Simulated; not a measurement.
# ZnS (F-43m): heat capacity C_V against temperature, fitted and tested on a withheld row

The database entry behind the starting cell differs from later determinations by our own check (about 0.1 % short), so it need not match the best structure at ambient conditions.

System: ZnS (F-43m), 1 Zn and 1 S in the cell. Cell as run: a = 3.849, b = 3.849, c = 3.849 Å, angles 60.0, 60.0, 60.0°, 2 atoms. From the study “ZnS (F-43m): phonons and vibrational spectra”.

Method: DFT PBE, scalar-relativistic, plane waves, PAW. Settings shared by all rows: cutoff 420 eV, 12×12×12 k-mesh, 4×4×4 q-mesh, fixed occupations. The program's warnings: phonon interpolation lacks quadrupole term. Without the field, the optical modes at Γ form one degenerate level at 260 cm⁻¹. With the macroscopic field of the longitudinal modes the top of the zone-centre spectrum lies at 327 cm⁻¹, against 260 cm⁻¹ without it. These are harmonic frequencies at zero temperature: anharmonic shifts, linewidths and thermal expansion are left out.

Harmonic thermodynamic functions per atom, from the density of states. Interpolated from a 4×4×4 q mesh.

Results; the value marked ? is withheld:

```csv
temperature (K),heat capacity C_V (J/mol-atom/K)
0,0.00
50,6.14
100,13.26
200,20.41
300,?
400,23.64
500,24.09
600,24.35
700,24.50
800,24.60
900,24.67
1000,24.72
```

**Question.** Choose a law, fit it, and give the withheld heat capacity C_V (temperature = 300 K).

**Law.** At high temperature the harmonic heat capacity approaches 3R as C_V = 3R (1 − Θ²/20T² + b/T⁴), a parabola in 1/T², with Θ the second-moment Debye temperature. Only rows above 0.85 × 3R are used. In symbols, C_V = c0 + c1 w + c2 w², w = 10⁴/T², with heat capacity C_V in J/mol-atom/K.

**Fit.** Least squares on 7 rows gives c0 = 24.9346, c1 = -21.5716 and c2 = 13.5661.

```csv
temperature (K),w,computed,fit,computed − fit
400,0.0625,23.64,23.639,0.001
500,0.04,24.09,24.093,-0.003
600,0.027778,24.35,24.346,0.004
700,0.020408,24.50,24.500,0.000
800,0.015625,24.60,24.601,-0.001
900,0.012346,24.67,24.670,0.000
1000,0.01,24.72,24.720,0.000
```

The intercept, 24.93, stands against 3R = 24.94 J/(mol K). From the linear term, Θ = √(−20 × 10⁴ c1 / c0) = 416 K.

**Prediction.** At temperature = 300 K, w = 0.11111, so the law predicts 22.705 J/mol-atom/K. The computed value is 22.71 J/mol-atom/K, within one unit of its last digit of the prediction. The row lies beyond the fitted rows, so this is an extrapolation. The miss is of the size of the rounding of the printed values.

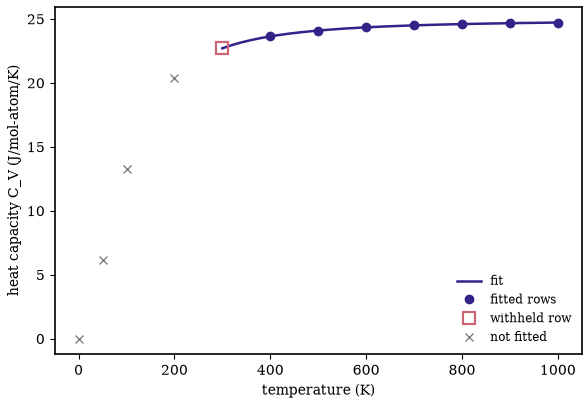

The rows, the fitted law and the withheld row.

Measured cost: 3.1 min on 4 threads of Arm Neoverse V2, shared host (DFPT phonons, PBE, ZnS, 2 atoms, k-mesh 12×12×12, cutoff 420 eV, q-mesh 4×4×4).

[Logs are printed without paths, hosts, clocks, repeated set-up lines and the standing remarks that a program may print on its own settings, such as how far it seeks lower states.]

[Hosts, paths, dates, database ids (printed as entryN), source tags and the programs' standing remarks are cut or masked in the printed files.]
